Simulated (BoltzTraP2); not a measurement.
# BaAlGeH: Seebeck coefficient across the gap

BaAlGeH, trigonal, space group P3m1 (No. 156), a = 4.329 Å and c = 5.092 Å. Bands from the unnamed code with LDA, interpolated and summed by BoltzTraP2 with a constant relaxation time.

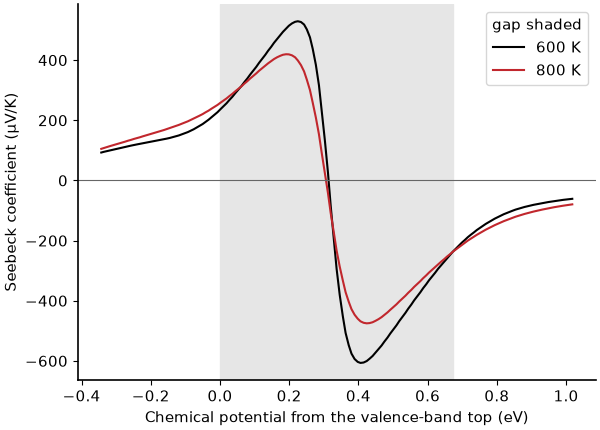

At 600 K S reaches 529 µV/K on the hole side of the gap and −607 µV/K on the electron side. It passes through zero at 0.31 eV, where the parts of holes and electrons cancel, close to the middle of the gap. The rule of Goldsmid and Sharp, E_g ≈ 2e|S|T at the largest |S|, gives 0.73 eV; the gap of these bands is 0.67 eV. LDA tends to make gaps too small, and the peaks with them. The bands have no spin–orbit coupling, which in a crystal with Ge shifts and splits the band edges somewhat.

Values given without a source come from calculations.

Measured cost of this study's runs, whether or not they are used above (LDA, BaAlGeH, 4 atoms), all on 2 threads of AMD EPYC 9R45 (Zen 5), shared host:

| program | run | k-mesh | cutoff | dense mesh | wall time |
| --- | --- | --- | --- | --- | --- |
| unnamed code | SCF | 9×9×6 | 420 eV | – | 2 s |
| unnamed code | SCF, dense-mesh levels and bands, from a saved state | 9×9×6 | 420 eV | 18×18×12 | 11 s |
| BoltzTraP2 | BoltzTraP2 interpolation and integration | – | – | 18×18×12 | 3.1 s |
